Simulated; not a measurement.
# AlBH2 (singlet): correlated methods under varied settings at angle Al2–B1–H3 = 141.4°

Aim: run AlBH2 (singlet) at one geometry under a spread of methods and options, and see what each costs and gives.

Computed with an electronic-structure code, Gaussian basis. Level: the settings change from run to run.

6 further runs of the same task are left out: 1 for a mislabelled method, 4 that didn't finish, 1 set aside as unsound or not needed.

### 1 The system

The geometry derives from a PBE0/def2-TZVP stationary point (not a proven minimum). One angle is set to the value named; bond lengths are kept.

4 atoms, charge 0, spin multiplicity 1.

Atoms are counted from 1 here; the program's logs count them from 0.

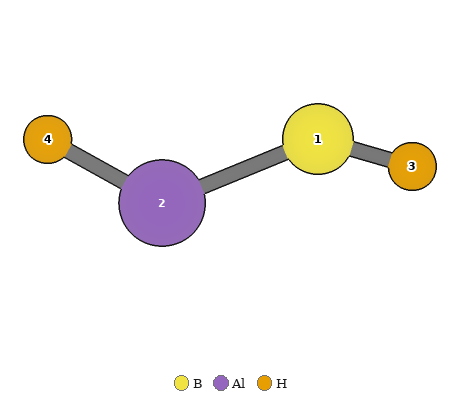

The structure; boron yellow, aluminium purple, hydrogen amber; atoms are numbered from 1 in the order of the file.

### 2 BCCD(T) on RHF/6-31G

The input, in.yaml:

```yaml
crystal:
  periodic: [false, false, false]
  atoms:
    - {symbol: B, position_ang: [0.000000, -0.216502, 1.430028]}
    - {symbol: Al, position_ang: [0.000000, 0.108942, -0.598967]}
    - {symbol: H, position_ang: [0.000000, 0.372787, 2.472122]}
    - {symbol: H, position_ang: [0.000000, -0.966905, -1.776626]}
basis:
  gaussian: {orbitals: 6-31G}
magnetization: {spin_polarized: false}
correlation: {method: bccd_t, electrons: all}
output: {forces: true}
```

The run is started by

```sh
$ dft run in.yaml --threads 1 --pin off --events-out ev --progress --plain --max-ram 2393MiB
```

What it wrote:

```text
Functional definition: HF
  name "HF"
  cite "Fock, Z. Phys. 61, 126 (1930) doi:10.1007/BF01340294"
  parent pbe
  exchange = exact_x
  correlation = 0
328 factors; integrals over basis functions are off by at most 2.5e-4 eV
mean field evaluation 1: about -7280.3913 eV, gradient 9.0e0 eV
mean field evaluation 2: about -7280.3923 eV, gradient 9.0e0 eV
mean field evaluation 4: about -7281.0077 eV, gradient 1.0e0 eV
mean field evaluation 8: about -7281.0175 eV, gradient 1.9e-3 eV
mean field evaluation 16: about -7281.0175 eV, gradient 6.1e-6 eV
mean field evaluation 32: about -7279.4373 eV, gradient 1.4e-1 eV
mean field -7281.01752288 eV, -267.5724587150 hartree, gradient 6.1e-6 eV, S^2 0.000000; 1 other end points of the search recorded, 0 dependent functions left out; unrestricted orbitals would lower it
determinant -7281.01752288 eV, -267.5724587150 hartree, with singles and doubles -7284.42123539 eV, -267.6975428425 hartree
determinant -7279.43759988 eV, -267.5143976154 hartree, with singles and doubles -7282.94247612 eV, -267.6431994418 hartree
reference -7281.01752288 eV, -267.5724587150 hartree; 10, 10 occupied and 16, 16 virtual orbitals, 328 factors
second order -2.49548680 eV of doubles, -0.00000000 eV of singles
cycle   1  -3.39338936 eV  change    1.0e-2 eV  update   1.6e-2
cycle   2  -3.39057873 eV  change    2.8e-3 eV  update   5.7e-3
cycle   3  -3.39022912 eV  change    3.5e-4 eV  update   1.4e-3
cycle   4  -3.38977205 eV  change    4.6e-4 eV  update   6.1e-4
cycle   5  -3.39000344 eV  change   -2.3e-4 eV  update   3.7e-4
cycle   6  -3.39013053 eV  change   -1.3e-4 eV  update   2.0e-4
cycle   7  -3.39019541 eV  change   -6.5e-5 eV  update   9.4e-5
cycle   8  -3.39018898 eV  change    6.4e-6 eV  update   3.5e-5
cycle   9  -3.39017666 eV  change    1.2e-5 eV  update   1.3e-5
cycle  10  -3.39016971 eV  change    7.0e-6 eV  update   4.9e-6
cycle  11  -3.39016788 eV  change    1.8e-6 eV  update   1.7e-6
cycle  12  -3.39016712 eV  change    7.6e-7 eV  update   5.8e-7
perturbative correction -0.13481179 eV, -0.0049542419 hartree
the calculation of the forces begins
Total energy: -7284.54250180 eV, -267.7019993007 hartree
Atom 0 at     0.000000    -0.216502     1.430028 Å, force    -0.000000    -0.324189     0.452829 eV/Å
Atom 1 at     0.000000     0.108942    -0.598967 Å, force    -0.000000     0.517201    -0.310304 eV/Å
Atom 2 at     0.000000     0.372787     2.472122 Å, force     0.000000     0.170058     0.213551 eV/Å
Atom 3 at     0.000000    -0.966905    -1.776626 Å, force     0.000000    -0.363070    -0.356077 eV/Å
Dipole moment:     0.000000     0.055574     0.043534 e Å
```

Run time: 1.7 s. Hardware: 1 thread of Intel Xeon Platinum 8259CL at 2.50GHz, shared host.

From the report: correlation -3.5250 eV; largest double amplitude 0.27.

### 3 CISD/cc-pVDZ

Changes to in.yaml since step 2:

```diff
@@ -8,5 +8,5 @@
 basis:
-  gaussian: {orbitals: 6-31G}
-magnetization: {spin_polarized: false}
-correlation: {method: bccd_t, electrons: all}
+  gaussian: {orbitals: cc-pVDZ}
+correlation: {active_space: {ras: {orbitals: [4, 0, 32], electrons: 8, max_holes: 2, max_particles: 2}, fixed_orbitals: true}}
+scf: {lower_state_search: full}
 output: {forces: true}
```

Launched as before.

What it wrote:

```text
Functional definition: HF
  name "HF"
  cite "Fock, Z. Phys. 61, 126 (1930) doi:10.1007/BF01340294"
  parent pbe
  exchange = exact_x
  correlation = 0
401 factors; integrals over basis functions are off by at most 1.1e-3 eV
mean field evaluation 1: about -7281.4565 eV, gradient 9.8e0 eV
mean field evaluation 2: about -7281.4573 eV, gradient 9.8e0 eV
mean field evaluation 4: about -7282.1573 eV, gradient 7.4e-1 eV
mean field evaluation 8: about -7282.1634 eV, gradient 8.9e-4 eV
mean field evaluation 16: about -7282.1587 eV, gradient 7.4e-1 eV
mean field -7282.16340851 eV, -267.6145692351 hartree, gradient 2.8e-6 eV, S^2 0.000000; 2 other end points of the search recorded, 0 dependent functions left out
reference -7282.16340851 eV, -267.6145692351 hartree; 10, 10 occupied and 32, 32 virtual orbitals, 401 factors
state -7286.51470282 eV, -267.7744763516 hartree
the calculation of the forces begins
Total energy: -7286.51470282 eV, -267.7744763516 hartree
Atom 0 at     0.000000    -0.216502     1.430028 Å, force    -0.000000    -0.264417     0.117885 eV/Å
Atom 1 at     0.000000     0.108942    -0.598967 Å, force    -0.000000     0.087326    -0.331341 eV/Å
Atom 2 at     0.000000     0.372787     2.472122 Å, force     0.000000     0.171949     0.189242 eV/Å
Atom 3 at     0.000000    -0.966905    -1.776626 Å, force     0.000000     0.005142     0.024214 eV/Å
Dipole moment:    -0.000000     0.103395    -0.011385 e Å
```

Run time: 1.8 s. Hardware: 1 thread of Intel Xeon Platinum 8259CL at 2.50GHz, shared host.

From the report: 12,833 determinants.

### 4 CCSDT on RHF/6-31G

The input, in.yaml:

```yaml
crystal:
  periodic: [false, false, false]
  atoms:
    - {symbol: B, position_ang: [0.000000, -0.216502, 1.430028]}
    - {symbol: Al, position_ang: [0.000000, 0.108942, -0.598967]}
    - {symbol: H, position_ang: [0.000000, 0.372787, 2.472122]}
    - {symbol: H, position_ang: [0.000000, -0.966905, -1.776626]}
basis:
  gaussian: {orbitals: 6-31G}
magnetization: {spin_polarized: false}
correlation: {method: ccsdt, electrons: outside_noble_gas}
```

Launched as before.

What it wrote:

```text
Functional definition: HF
  name "HF"
  cite "Fock, Z. Phys. 61, 126 (1930) doi:10.1007/BF01340294"
  parent pbe
  exchange = exact_x
  correlation = 0
560 factors; integrals over basis functions are off by at most 1.4e-7 eV
mean field evaluation 1: about -7280.3912 eV, gradient 9.0e0 eV
mean field evaluation 2: about -7280.3922 eV, gradient 9.0e0 eV
mean field evaluation 4: about -7281.0078 eV, gradient 1.0e0 eV
mean field evaluation 8: about -7281.0176 eV, gradient 1.9e-3 eV
mean field evaluation 16: about -7281.0176 eV, gradient 6.5e-6 eV
mean field evaluation 32: about -7279.4373 eV, gradient 1.4e-1 eV
mean field -7281.01757973 eV, -267.5724608041 hartree, gradient 6.5e-6 eV, S^2 0.000000; 1 other end points of the search recorded, 0 dependent functions left out; unrestricted orbitals would lower it
determinant -7281.01757973 eV, -267.5724608041 hartree, with singles and doubles -7284.30391301 eV, -267.6932313245 hartree
determinant -7279.43765362 eV, -267.5143995904 hartree, with singles and doubles -7282.82493169 eV, -267.6388797634 hartree
6 core orbitals not correlated: weight in the atoms' cores, before any rotation towards them, 1.000 or more for the frozen orbitals, at most 0.000 for the correlated occupied ones
reference -7281.01757973 eV, -267.5724608041 hartree; 4, 4 occupied and 16, 16 virtual orbitals, 560 factors
second order -2.36711548 eV of doubles, -0.00000000 eV of singles
cycle   1  -2.88712707 eV  change   -5.2e-1 eV  update   1.0e-1
cycle   2  -3.32064873 eV  change   -4.3e-1 eV  update   5.6e-2
cycle   3  -3.43038517 eV  change   -1.1e-1 eV  update   2.5e-2
cycle   4  -3.42848555 eV  change    1.9e-3 eV  update   1.1e-2
cycle   5  -3.43565803 eV  change   -7.2e-3 eV  update   4.8e-3
cycle   6  -3.43434431 eV  change    1.3e-3 eV  update   3.3e-3
cycle   7  -3.43241043 eV  change    1.9e-3 eV  update   2.4e-3
cycle   8  -3.43335222 eV  change   -9.4e-4 eV  update   1.9e-3
cycle   9  -3.43575765 eV  change   -2.4e-3 eV  update   1.1e-3
cycle  10  -3.43454992 eV  change    1.2e-3 eV  update   5.2e-4
cycle  11  -3.43462293 eV  change   -7.3e-5 eV  update   2.4e-4
cycle  12  -3.43464784 eV  change   -2.5e-5 eV  update   9.2e-5
cycle  13  -3.43477210 eV  change   -1.2e-4 eV  update   4.6e-5
cycle  14  -3.43478513 eV  change   -1.3e-5 eV  update   1.9e-5
cycle  15  -3.43476471 eV  change    2.0e-5 eV  update   1.0e-5
cycle  16  -3.43475991 eV  change    4.8e-6 eV  update   4.8e-6
cycle  17  -3.43475880 eV  change    1.1e-6 eV  update   2.6e-6
cycle  18  -3.43475858 eV  change    2.2e-7 eV  update   1.6e-6
cycle  19  -3.43475978 eV  change   -1.2e-6 eV  update   7.9e-7
cycle  20  -3.43476072 eV  change   -9.4e-7 eV  update   4.3e-7
Total energy: -7284.45234045 eV, -267.6986859326 hartree
```

It took 1.3 s on 1 thread of Intel Xeon Platinum 8259CL at 2.50GHz, shared host.

From the report: correlation -3.4348 eV; T1 0.029; largest double amplitude 0.30.

### 5 CCSD on UHF/6-31G

Changes to in.yaml since step 4:

```diff
@@ -8,4 +8,5 @@
 basis:
-  gaussian: {orbitals: 6-31G}
-magnetization: {spin_polarized: false}
-correlation: {method: ccsdt, electrons: outside_noble_gas}
+  gaussian: {orbitals: 6-31G, point_charges: [{charge: 1.00, position_ang: [3.380, -0.683, 0.475]}]}
+magnetization: {spin_polarized: true, initial_magnetization: 0}
+correlation: {method: ccsd, electrons: all}
+scf: {lower_state_search: light}
```

Same command.

What it wrote:

```text
Functional definition: HF
  name "HF"
  cite "Fock, Z. Phys. 61, 126 (1930) doi:10.1007/BF01340294"
  parent pbe
  exchange = exact_x
  correlation = 0
328 factors; integrals over basis functions are off by at most 2.5e-4 eV
mean field evaluation 1: about -7280.1784 eV, gradient 6.2e0 eV
mean field evaluation 2: about -7280.1792 eV, gradient 6.2e0 eV
mean field evaluation 4: about -7280.7636 eV, gradient 4.5e-1 eV
mean field evaluation 8: about -7280.7696 eV, gradient 1.6e-2 eV
mean field evaluation 16: about -7280.9040 eV, gradient 8.6e-1 eV
mean field evaluation 32: about -7281.7218 eV, gradient 5.4e-2 eV
mean field evaluation 64: about -7280.7696 eV, gradient 3.1e-3 eV
mean field evaluation 96: about -7281.3597 eV, gradient 1.3e0 eV
mean field evaluation 128: about -7280.6567 eV, gradient 1.4e0 eV
mean field evaluation 160: about -7280.3824 eV, gradient 2.1e-4 eV
mean field evaluation 192: about -7281.5895 eV, gradient 7.2e-1 eV
mean field evaluation 224: about -7280.7652 eV, gradient 4.0e-1 eV
mean field evaluation 256: about -7280.8918 eV, gradient 7.0e-1 eV
mean field evaluation 288: about -7281.7218 eV, gradient 2.5e-4 eV
mean field evaluation 320: about -7281.2855 eV, gradient 7.0e-1 eV
mean field evaluation 352: about -7278.7538 eV, gradient 3.9e0 eV
mean field evaluation 384: about -7280.5046 eV, gradient 4.3e0 eV
mean field evaluation 416: about -7281.5707 eV, gradient 7.3e-1 eV
mean field evaluation 448: about -7280.3816 eV, gradient 3.4e-2 eV
mean field -7281.72176203 eV, -267.5983390263 hartree, gradient 2.1e-6 eV, S^2 1.012946; 19 other end points of the search recorded, 0 dependent functions left out
determinant -7281.72176203 eV, -267.5983390263 hartree, with singles and doubles -7284.53550148 eV, -267.7017420440 hartree
determinant -7281.57542232 eV, -267.5929611411 hartree, with singles and doubles -7284.53584551 eV, -267.7017546867 hartree
determinant -7281.29361199 eV, -267.5826048026 hartree, with singles and doubles -7284.08661335 eV, -267.6852457095 hartree
determinant -7280.57089084 eV, -267.5560452900 hartree, with singles and doubles -7283.70149247 eV, -267.6710927782 hartree
determinant -7278.65131691 eV, -267.4855022495 hartree, with singles and doubles -7282.23593502 eV, -267.6172345353 hartree
determinant -7281.72176203 eV, -267.5983390263 hartree, with singles and doubles -7284.56819215 eV, -267.7029434040 hartree
determinant -7281.57542232 eV, -267.5929611411 hartree, with singles and doubles -7284.56611143 eV, -267.7028669390 hartree
determinant -7281.29361199 eV, -267.5826048026 hartree, with singles and doubles -7284.16180273 eV, -267.6880088681 hartree
determinant -7280.76960415 eV, -267.5633478695 hartree, with singles and doubles -7284.18323537 eV, -267.6887965032 hartree
determinant -7280.38236721 eV, -267.5491171746 hartree, with singles and doubles -7283.80565346 eV, -267.6749206237 hartree
reference -7281.72176203 eV, -267.5983390263 hartree; 10, 10 occupied and 16, 16 virtual orbitals, 328 factors
second order -1.92318366 eV of doubles, -0.00000000 eV of singles
cycle   1  -2.84643008 eV  change    5.0e-8 eV  update   6.6e-6
WARN: the results are in doubt because among natural orbitals full CI differs from the method by +0.343 eV
Total energy: -7284.56819210 eV, -267.7029434021 hartree
In doubt: among natural orbitals full CI differs from the method by +0.343 eV
```

It took 8.5 s on 1 thread of Intel Xeon Platinum 8259CL at 2.50GHz, shared host.

From the report: ⟨S²⟩ of the determinant 1.013 (pure singlet: 0.00); correlation -2.8464 eV; T1 0.045; largest double amplitude 0.24. The determinant is far from a pure spin state, so its energy mixes those of several spin states (harmless only where they are near-degenerate, as at dissociation). Mind the lines of doubt at the end of the log.

(Part 1 of 2 ends here.)
